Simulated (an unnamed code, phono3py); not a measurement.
## Scattering channels in CaO (Lime, Fm-3m), one at a time

Wanted: the sensitivity of κ of CaO (Lime) to the choices of the transport step.

Experimental results on record:
- thermal conductivity 27 W/m/K near room temperature (given in “Combining the AFLOW GIBBS and Elastic Libraries to efficiently and robustly screen thermo-mechanical properties of solids”, 2017, arXiv:1611.05714)
- thermal conductivity 27 W/m/K near room temperature (given in “Predicting the lattice thermal conductivity of solids by solving the Boltzmann transport equation: AFLOW - AAPL an automated, accurate and efficient framework”, 2017, arXiv:1611.05481)

Main program and level: phono3py 4.10.0; DFT LDA, scalar-relativistic, plane waves, PAW; PAW set soft_1; phono3py on the unnamed code's force constants.

## Step 1: The structure

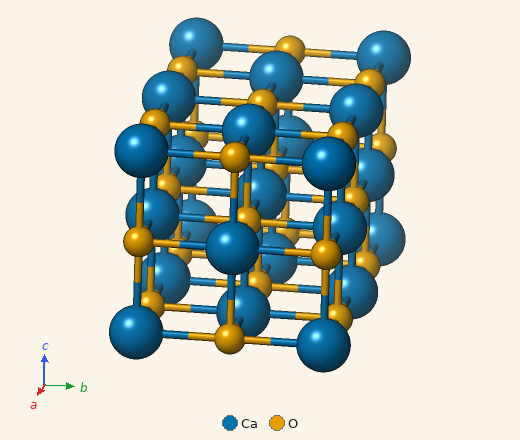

The starting structure, seen slightly off an axis (calcium blue, oxygen orange). 2×1×1 cells are drawn. This picture shows the conventional cell, with its axes. Some periodic images of atoms are drawn too.

As a file:

```cif
data_structure
_symmetry_space_group_name_H-M 'P 1'
_symmetry_Int_Tables_number 1
_cell_length_a 3.3286
_cell_length_b 3.3286
_cell_length_c 3.3286
_cell_angle_alpha 60.000
_cell_angle_beta 60.000
_cell_angle_gamma 60.000
_cell_volume 26.08
loop_
_atom_site_label
_atom_site_type_symbol
_atom_site_fract_x
_atom_site_fract_y
_atom_site_fract_z
_atom_site_occupancy
Ca1 Ca 0.00000 0.00000 0.00000 1
O2 O 0.50000 0.50000 0.50000 1
```

## Step 2: Relaxation-time solution

The base run: each mode relaxes on its own with natural isotopes, and rates are split into normal and umklapp parts.

Input file phono3py.yaml:

```yaml
phono3py:
  version: "4.10.0"
  frequency_unit_conversion_factor: 15.633302
  symmetry_tolerance: 1.00000e-05

physical_unit:
  atomic_mass: "AMU"
  length: "angstrom"

space_group:
  type: "Fm-3m"
  number: 225
  Hall_symbol: "-F 4 2 3"

primitive_matrix:
- [  1.000000000000000,  0.000000000000000,  0.000000000000000 ]
- [  0.000000000000000,  1.000000000000000,  0.000000000000000 ]
- [  0.000000000000000,  0.000000000000000,  1.000000000000000 ]

supercell_matrix:
- [   3,   0,   0 ]
- [   0,   3,   0 ]
- [   0,   0,   3 ]

# [primitive_cell block left out]
unit_cell:
  lattice:
  - [     0.000000000000000,     2.353680541300000,     2.353680541300000 ] # a
  - [     2.353680541300000,     0.000000000000000,     2.353680541300000 ] # b
  - [     2.353680541300000,     2.353680541300000,     0.000000000000000 ] # c
  points:
  - symbol: Ca # 1
    coordinates: [  0.000000000000000,  0.000000000000000,  0.000000000000000 ]
    mass: 40.078000
    reduced_to: 1
  - symbol: O # 2
    coordinates: [  0.500000000000000,  0.500000000000000,  0.500000000000000 ]
    mass: 15.999000
    reduced_to: 2

# [supercell block left out]
phonon_supercell_matrix:
- [   6,   0,   0 ]
- [   0,   6,   0 ]
- [   0,   0,   6 ]

# [phonon_primitive_cell block left out]
# [phonon_supercell block left out]
nac:
  born_effective_charge:
  - # 1 (Ca)
    - [  2.375246058980478,  0.000000000000000,  0.000000000000000 ]
    - [  0.000000000000000,  2.375246058980478,  0.000000000000000 ]
    - [  0.000000000000000,  0.000000000000000,  2.375246058980478 ]
  - # 2 (O)
    - [ -2.375246058980478,  0.000000000000000,  0.000000000000000 ]
    - [  0.000000000000000, -2.375246058980478,  0.000000000000000 ]
    - [  0.000000000000000,  0.000000000000000, -2.375246058980478 ]
  dielectric_constant:
    - [  3.870742920998764,  0.000000000000000,  0.000000000000000 ]
    - [  0.000000000000000,  3.870742920998764,  0.000000000000000 ]
    - [  0.000000000000000,  0.000000000000000,  3.870742920998764 ]
  unit_conversion_factor: 14.399645
```

Run with:

```bash
$ phono3py phono3py.yaml --mesh 23 23 23 --br --isotope --nu --ts 100 150 200 300 400 500 600 800
```

The program printed:

```text
Rust backend (phonors) using rayon (8 threads).
Running in phono3py.load mode.
Spglib version 2.8.0
----------------------------- General settings -----------------------------
Run mode: conductivity-RTA
HDF5 data compression filter: gzip
Crystal structure was read from "phono3py.yaml".
Supercell (dim): [3 3 3]
Phonon supercell (dim-fc2): [6 6 6]
Primitive matrix:
  [1. 0. 0.]
  [0. 1. 0.]
  [0. 0. 1.]
Spacegroup: Fm-3m (225)
Use -v option to watch primitive cell, unit cell, and supercell structures.
NAC parameters were read from "phono3py.yaml".
fc3 was read from "fc3.hdf5".
fc2 was read from "fc2.hdf5".
----------------------------- Force constants ------------------------------
Max drift of fc3: -0.00000000 (xyx) -0.00000000 (xyx) -0.00000000 (xxy)
Max drift of fc2: -0.00000000 (yy) -0.00000000 (yy)
--------------------------- Calculation settings ---------------------------
Non-analytical term correction (NAC): True
NAC unit conversion factor:  14.39964
BZ integration: Tetrahedron-method
Temperature:  100.0  150.0  200.0  300.0  400.0 ... 800.0
Cutoff frequency: 0.01
Mesh sampling: [ 23 23 23 ]
Generating grid system ... [ 23 23 23 ]
fc3-r2q-transformation over three atoms: True
--------------------------- Phonon calculations ----------------------------
Use NAC by Gonze et al. (no real space sum in current implementation)
  PRB 50, 13035(R) (1994), PRB 55, 10355 (1997)
  G-cutoff distance: 1.40, Number of G-points: 307, Lambda: 0.29
Running harmonic phonon calculations...
-------------------- Lattice thermal conductivity (RTA) --------------------
Running heat capacity calculations...
Running velocity calculations...
Running isotope scattering calculations with tetrahedron method...
======================= Grid point 0 (1/364) =======================
q-point: ( 0.00  0.00  0.00)
Boundary mean free path (millimeter): 1000.000
Mass variance parameters: 2.98e-04 3.36e-05
Number of triplets: 364
Frequency     group velocity (x, y, z)     |gv|
  -0.000   (   0.000    0.000    0.000)    0.000
   0.000   (   0.000    0.000    0.000)    0.000
   0.000   (   0.000    0.000    0.000)    0.000
   8.705   (   0.000    0.000    0.000)    0.000
   8.705   (   0.000    0.000    0.000)    0.000
   8.705   (   0.000    0.000    0.000)    0.000
======================= Grid point 1 (2/364) =======================
q-point: ( 0.04  0.00  0.00)
Boundary mean free path (millimeter): 1000.000
Mass variance parameters: 2.98e-04 3.36e-05
Number of triplets: 1156
Frequency     group velocity (x, y, z)     |gv|
   0.808   ( -28.954   28.954   28.954)   50.150
   0.808   ( -28.954   28.954   28.954)   50.150
   1.306   ( -46.966   46.966   46.966)   81.347
   8.725   (  -1.430    1.430    1.430)    2.477
   8.725   (  -1.430    1.430    1.430)    2.477
  17.061   (   1.843   -1.843   -1.843)    3.192
[361 grid points left out]
======================= Grid point 2943 (364/364) =======================
q-point: (-0.26  0.48  0.22)
Boundary mean free path (millimeter): 1000.000
Mass variance parameters: 2.98e-04 3.36e-05
Number of triplets: 3180
Frequency     group velocity (x, y, z)     |gv|
   7.429   (  18.175    4.863   -0.000)   18.814
   8.263   ( -18.864   19.894   -0.000)   27.416
   8.354   (   2.362  -20.865    0.000)   20.998
  10.444   (  13.295   15.450   -0.000)   20.383
  10.667   (   1.515  -17.141    0.000)   17.208
  11.264   ( -18.807    4.639    0.000)   19.370
=================== End of collection of collisions ===================
----------- Thermal conductivity (W/m-k) with tetrahedron method -----------
#  T(K)        xx         yy         zz         yz         xz         xy
  100.0     150.588    150.588    150.588     -0.000     -0.000      0.000
  150.0      80.279     80.279     80.279     -0.000     -0.000      0.000
  200.0      56.716     56.716     56.716     -0.000     -0.000      0.000
  300.0      36.762     36.762     36.762     -0.000     -0.000      0.000
  400.0      27.479     27.479     27.479     -0.000     -0.000      0.000
  500.0      22.007     22.007     22.007     -0.000     -0.000      0.000
  600.0      18.374     18.374     18.374     -0.000     -0.000      0.000
  800.0      13.832     13.832     13.832     -0.000     -0.000      0.000

Thermal conductivity related properties were written into
"kappa-m232323.hdf5".
Summary of calculation was written in "phono3py.yaml".
```

The job ended after 74 s (8 threads of Arm Neoverse V1, shared host; peak memory 0.35 GiB).

Numbers from this step:

```
κ at 300 K                                       : 36.76 W/m/K
κ xx, yy, zz at 300 K                            : 36.76, 36.76, 36.76 W/m/K
normal share of three-phonon scattering at 300 K : 0.618
```

W/m/K. Kappa, by row:

| T (K) | xx | yy | zz | yz | xz | xy |
| --- | --- | --- | --- | --- | --- | --- |
| 100 | 150.6 | 150.6 | 150.6 | 0 | 0 | 0 |
| 150 | 80.28 | 80.28 | 80.28 | 0 | 0 | 0 |
| 200 | 56.72 | 56.72 | 56.72 | 0 | 0 | 0 |
| 300 | 36.76 | 36.76 | 36.76 | 0 | 0 | 0 |
| 400 | 27.48 | 27.48 | 27.48 | 0 | 0 | 0 |
| 500 | 22.01 | 22.01 | 22.01 | 0 | 0 | 0 |
| 600 | 18.37 | 18.37 | 18.37 | 0 | 0 | 0 |
| 800 | 13.83 | 13.83 | 13.83 | 0 | 0 | 0 |

The lattice thermal conductivity, xx by temperature:

| temperature (K) | lattice thermal conductivity, xx (W/m/K) |
| --- | --- |
| 100 | 151 |
| 150 | 80.3 |
| 200 | 56.7 |
| 300 | 36.8 |
| 400 | 27.5 |
| 500 | 22.0 |
| 600 | 18.4 |
| 800 | 13.8 |

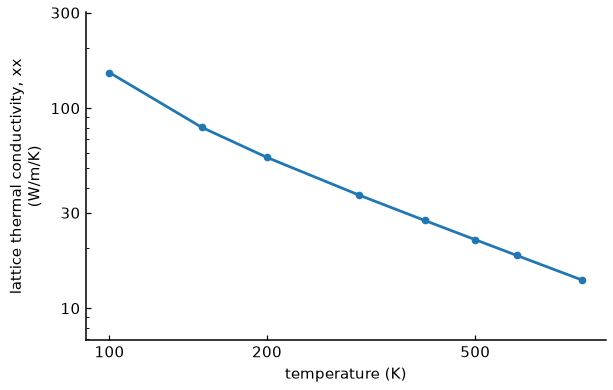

Lattice thermal conductivity, xx, plotted against temperature.

The mean scattering rate at 300 K by frequency:

| frequency (THz) | normal (1/ps) | umklapp (1/ps) |
| --- | --- | --- |
| 0.36 | - | - |
| 1.07 | 0.0107 | 0.00126 |
| 1.78 | 0.0237 | 0.00778 |
| 2.49 | 0.0685 | 0.0236 |
| 3.20 | 0.142 | 0.0501 |
| 3.91 | 0.217 | 0.0882 |
| 4.63 | 0.188 | 0.0867 |
| 5.34 | 0.199 | 0.114 |
| 6.05 | 0.16 | 0.128 |
| 6.76 | 0.114 | 0.101 |
| 7.47 | 0.0984 | 0.104 |
| 8.18 | 0.099 | 0.106 |
| 8.89 | 0.329 | 0.109 |
| 9.61 | 0.293 | 0.161 |
| 10.32 | 0.227 | 0.15 |
| 11.03 | 0.156 | 0.16 |
| 11.74 | 0.186 | 0.313 |
| 12.45 | 0.339 | 0.541 |
| 13.16 | 0.653 | 0.656 |
| 13.88 | 1.39 | 0.905 |
| 14.59 | 3.1 | 1.74 |
| 15.30 | 4.66 | 2.96 |
| 16.01 | 3.59 | 2.47 |
| 16.72 | 2 | 0.876 |

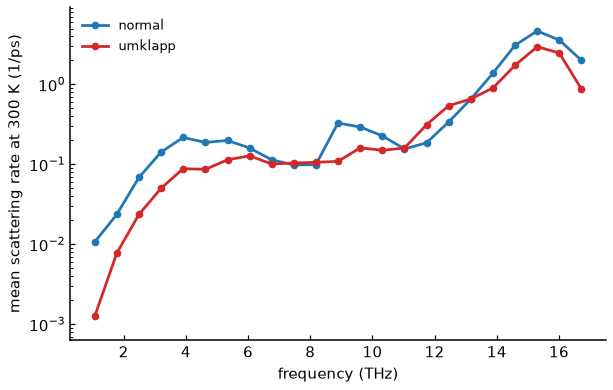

Mean scattering rate at 300 K, plotted against frequency.

The base value at 300 K is 36.8 W/(m K).

The lattice thermal conductivity, xx is 36.8 W/m/K at 300 K, going as T^-1.0 above 200 K.

## Step 3: Two programs, one set of constants

This step: DFT LDA, scalar-relativistic, plane waves, PAW; PAW set soft_1 (unnamed code).

The unnamed code's figure includes its coherence part. Comparison, by row:

| T (K) | unnamed-code RTA (W/m/K) | phono3py RTA (W/m/K) | difference (%) |
| --- | --- | --- | --- |
| 100 | 150.7 | 150.6 | -0.07 |
| 150 | 80.41 | 80.28 | -0.16 |
| 200 | 56.86 | 56.72 | -0.25 |
| 300 | 36.94 | 36.76 | -0.49 |
| 400 | 27.68 | 27.48 | -0.72 |
| 500 | 22.22 | 22.01 | -0.95 |
| 600 | 18.6 | 18.37 | -1.24 |
| 800 | 14.08 | 13.83 | -1.78 |

## Step 4: Without isotopes, third order supercell 3×3×3, supercell 6×6×6

Leaving out the isotope term shows how much the natural mass disorder scatters.

This step: DFT LDA, scalar-relativistic, plane waves, PAW; PAW set soft_1; phono3py on the unnamed code's force constants (phono3py 4.10.0).

phono3py.yaml is that of step 2.

Run with:

```bash
$ phono3py phono3py.yaml --mesh 23 23 23 --br --ts 100 150 200 300 400 500 600 800
```

The program printed:

```text
[banner, memory and clock lines left out]
Rust backend (phonors) using rayon (8 threads).
Running in phono3py.load mode.
Spglib version 2.8.0
----------------------------- General settings -----------------------------
Run mode: conductivity-RTA
HDF5 data compression filter: gzip
Crystal structure was read from "phono3py.yaml".
Supercell (dim): [3 3 3]
Phonon supercell (dim-fc2): [6 6 6]
Primitive matrix:
  [1. 0. 0.]
  [0. 1. 0.]
  [0. 0. 1.]
Spacegroup: Fm-3m (225)
Use -v option to watch primitive cell, unit cell, and supercell structures.
NAC parameters were read from "phono3py.yaml".
fc3 was read from "fc3.hdf5".
fc2 was read from "fc2.hdf5".
----------------------------- Force constants ------------------------------
Max drift of fc3: -0.00000000 (xyx) -0.00000000 (xyx) -0.00000000 (xxy)
Max drift of fc2: -0.00000000 (yy) -0.00000000 (yy)
--------------------------- Calculation settings ---------------------------
Non-analytical term correction (NAC): True
NAC unit conversion factor:  14.39964
BZ integration: Tetrahedron-method
Temperature:  100.0  150.0  200.0  300.0  400.0 ... 800.0
Cutoff frequency: 0.01
Mesh sampling: [ 23 23 23 ]
Generating grid system ... [ 23 23 23 ]
fc3-r2q-transformation over three atoms: True
--------------------------- Phonon calculations ----------------------------
  PRB 50, 13035(R) (1994), PRB 55, 10355 (1997)
  G-cutoff distance: 1.40, Number of G-points: 307, Lambda: 0.29
Running harmonic phonon calculations...
-------------------- Lattice thermal conductivity (RTA) --------------------
Running heat capacity calculations...
Running velocity calculations...
======================= Grid point 0 (1/364) =======================
q-point: ( 0.00  0.00  0.00)
Boundary mean free path (millimeter): 1000.000
Number of triplets: 364
Frequency     group velocity (x, y, z)     |gv|
  -0.000   (   0.000    0.000    0.000)    0.000
   0.000   (   0.000    0.000    0.000)    0.000
   0.000   (   0.000    0.000    0.000)    0.000
   8.705   (   0.000    0.000    0.000)    0.000
   8.705   (   0.000    0.000    0.000)    0.000
   8.705   (   0.000    0.000    0.000)    0.000
======================= Grid point 1 (2/364) =======================
q-point: ( 0.04  0.00  0.00)
Boundary mean free path (millimeter): 1000.000
Number of triplets: 1156
Frequency     group velocity (x, y, z)     |gv|
   0.808   ( -28.954   28.954   28.954)   50.150
   0.808   ( -28.954   28.954   28.954)   50.150
   1.306   ( -46.966   46.966   46.966)   81.347
   8.725   (  -1.430    1.430    1.430)    2.477
   8.725   (  -1.430    1.430    1.430)    2.477
  17.061   (   1.843   -1.843   -1.843)    3.192
[361 grid points left out]
======================= Grid point 2943 (364/364) =======================
q-point: (-0.26  0.48  0.22)
Boundary mean free path (millimeter): 1000.000
Number of triplets: 3180
Frequency     group velocity (x, y, z)     |gv|
   7.429   (  18.175    4.863   -0.000)   18.814
   8.263   ( -18.864   19.894   -0.000)   27.416
   8.354   (   2.362  -20.865    0.000)   20.998
  10.444   (  13.295   15.450   -0.000)   20.383
  10.667   (   1.515  -17.141    0.000)   17.208
  11.264   ( -18.807    4.639    0.000)   19.370
=================== End of collection of collisions ===================
----------- Thermal conductivity (W/m-k) with tetrahedron method -----------
#  T(K)        xx         yy         zz         yz         xz         xy
  100.0     180.902    180.902    180.902     -0.000     -0.000      0.000
  150.0      91.578     91.578     91.578     -0.000     -0.000      0.000
  200.0      62.585     62.585     62.585     -0.000     -0.000      0.000
  300.0      39.246     39.246     39.246     -0.000     -0.000      0.000
  400.0      28.866     28.866     28.866     -0.000     -0.000      0.000
  500.0      22.896     22.896     22.896     -0.000     -0.000      0.000
  600.0      18.995     18.995     18.995     -0.000     -0.000      0.000
  800.0      14.184     14.184     14.184     -0.000     -0.000      0.000

Thermal conductivity related properties were written into
"kappa-m232323.hdf5".
Summary of calculation was written in "phono3py.yaml".
```

Elapsed: 66 s, on 8 threads; peak memory 0.35 GiB; 8 min of CPU time.

Numbers from this step:

| Item | Value |
| --- | --- |
| κ at 300 K | 39.25 W/m/K |
| κ xx, yy, zz at 300 K | 39.25, 39.25, 39.25 W/m/K |

W/m/K. Kappa, by row:

| T (K) | xx | yy | zz | yz | xz | xy |
| --- | --- | --- | --- | --- | --- | --- |
| 100 | 180.9 | 180.9 | 180.9 | 0 | 0 | 0 |
| 150 | 91.58 | 91.58 | 91.58 | 0 | 0 | 0 |
| 200 | 62.59 | 62.59 | 62.59 | 0 | 0 | 0 |
| 300 | 39.25 | 39.25 | 39.25 | 0 | 0 | 0 |
| 400 | 28.87 | 28.87 | 28.87 | 0 | 0 | 0 |
| 500 | 22.9 | 22.9 | 22.9 | 0 | 0 | 0 |
| 600 | 18.99 | 18.99 | 18.99 | 0 | 0 | 0 |
| 800 | 14.18 | 14.18 | 14.18 | 0 | 0 | 0 |

κ at 300 K goes from 36.8 in the base run to 39.2 W/(m K).

## Step 5: Another q-mesh, third order supercell 3×3×3, supercell 6×6×6

The q-mesh of the transport sums changes, with the same scattering terms.

phono3py.yaml is that of step 4.

Run with:

```bash
$ phono3py phono3py.yaml --mesh 5 5 5 --br --isotope --ts 100 300 600
```

The program printed:

```text
[banner, memory and clock lines left out]
Rust backend (phonors) using rayon (8 threads).
Running in phono3py.load mode.
Spglib version 2.8.0
----------------------------- General settings -----------------------------
Run mode: conductivity-RTA
HDF5 data compression filter: gzip
Crystal structure was read from "phono3py.yaml".
Supercell (dim): [3 3 3]
Phonon supercell (dim-fc2): [6 6 6]
Primitive matrix:
  [1. 0. 0.]
  [0. 1. 0.]
  [0. 0. 1.]
Spacegroup: Fm-3m (225)
Use -v option to watch primitive cell, unit cell, and supercell structures.
NAC parameters were read from "phono3py.yaml".
fc3 was read from "fc3.hdf5".
fc2 was read from "fc2.hdf5".
----------------------------- Force constants ------------------------------
Max drift of fc3: -0.00000000 (xyx) -0.00000000 (xyx) -0.00000000 (xxy)
Max drift of fc2: -0.00000000 (yy) -0.00000000 (yy)
--------------------------- Calculation settings ---------------------------
Non-analytical term correction (NAC): True
NAC unit conversion factor:  14.39964
BZ integration: Tetrahedron-method
Temperature:  100.0  300.0  600.0
Cutoff frequency: 0.01
Mesh sampling: [ 5 5 5 ]
Generating grid system ... [ 5 5 5 ]
fc3-r2q-transformation over three atoms: True
--------------------------- Phonon calculations ----------------------------
  PRB 50, 13035(R) (1994), PRB 55, 10355 (1997)
  G-cutoff distance: 1.40, Number of G-points: 307, Lambda: 0.29
Running harmonic phonon calculations...
-------------------- Lattice thermal conductivity (RTA) --------------------
Running heat capacity calculations...
Running velocity calculations...
Running isotope scattering calculations with tetrahedron method...
======================= Grid point 0 (1/10) =======================
q-point: ( 0.00  0.00  0.00)
Boundary mean free path (millimeter): 1000.000
Mass variance parameters: 2.98e-04 3.36e-05
Number of triplets: 10
Frequency     group velocity (x, y, z)     |gv|
  -0.000   (   0.000    0.000    0.000)    0.000
   0.000   (   0.000    0.000    0.000)    0.000
   0.000   (   0.000    0.000    0.000)    0.000
   8.705   (   0.000    0.000    0.000)    0.000
   8.705   (   0.000    0.000    0.000)    0.000
   8.705   (   0.000    0.000    0.000)    0.000
======================= Grid point 1 (2/10) =======================
q-point: ( 0.20  0.00  0.00)
Boundary mean free path (millimeter): 1000.000
Mass variance parameters: 2.98e-04 3.36e-05
Number of triplets: 19
Frequency     group velocity (x, y, z)     |gv|
   3.439   ( -22.513   22.513   22.513)   38.994
   3.439   ( -22.513   22.513   22.513)   38.994
   5.806   ( -42.601   42.601   42.601)   73.788
   9.105   (  -5.338    5.338    5.338)    9.246
   9.105   (  -5.338    5.338    5.338)    9.246
  16.626   (   7.023   -7.023   -7.023)   12.164
[7 grid points left out]
======================= Grid point 40 (10/10) =======================
q-point: ( 0.60  0.40  0.20)
Boundary mean free path (millimeter): 1000.000
Mass variance parameters: 2.98e-04 3.36e-05
Number of triplets: 39
Frequency     group velocity (x, y, z)     |gv|
   6.740   (   0.000    2.154   22.697)   22.799
   7.498   (  -0.000   26.458   12.255)   29.158
   9.124   (  -0.000    0.112  -10.456)   10.456
  10.119   (   0.000   -2.358   13.582)   13.785
  10.141   (  -0.000   14.704    3.975)   15.232
  12.429   (   0.000   -4.305  -38.356)   38.597
=================== End of collection of collisions ===================
----------- Thermal conductivity (W/m-k) with tetrahedron method -----------
#  T(K)        xx         yy         zz         yz         xz         xy
  100.0      73.420     73.420     73.420     -0.000     -0.000      0.000
  300.0      31.190     31.190     31.190     -0.000     -0.000      0.000
  600.0      16.397     16.397     16.397     -0.000     -0.000      0.000

Thermal conductivity related properties were written into
"kappa-m555.hdf5".
Summary of calculation was written in "phono3py.yaml".
```

The job ended after 3.6 s (8 threads; peak memory 0.35 GiB; 3.8 s of CPU time).

Numbers from this step:

* κ at 300 K: 31.19 W/m/K
* κ xx, yy, zz at 300 K: 31.19, 31.19, 31.19 W/m/K

W/m/K. Kappa, by row:

| T (K) | xx | yy | zz | yz | xz | xy |
| --- | --- | --- | --- | --- | --- | --- |
| 100 | 73.42 | 73.42 | 73.42 | 0 | 0 | 0 |
| 300 | 31.19 | 31.19 | 31.19 | 0 | 0 | 0 |
| 600 | 16.4 | 16.4 | 16.4 | 0 | 0 | 0 |

This mesh is too coarse for the transport sums: κ at 300 K comes out at 31.2 against 36.8 W/(m K) in the base run.

(Part 1 of 5 ends here.)

[Logs are printed without paths, hosts, clocks, repeated set-up lines and the standing remarks that a program may print on its own settings, such as how far it seeks lower states.]

[Hosts, paths, dates, database ids (printed as entryN), source tags and the programs' standing remarks are cut or masked in the printed files.]

[A step with changed settings may run another functional than the one named; its input shows which.]
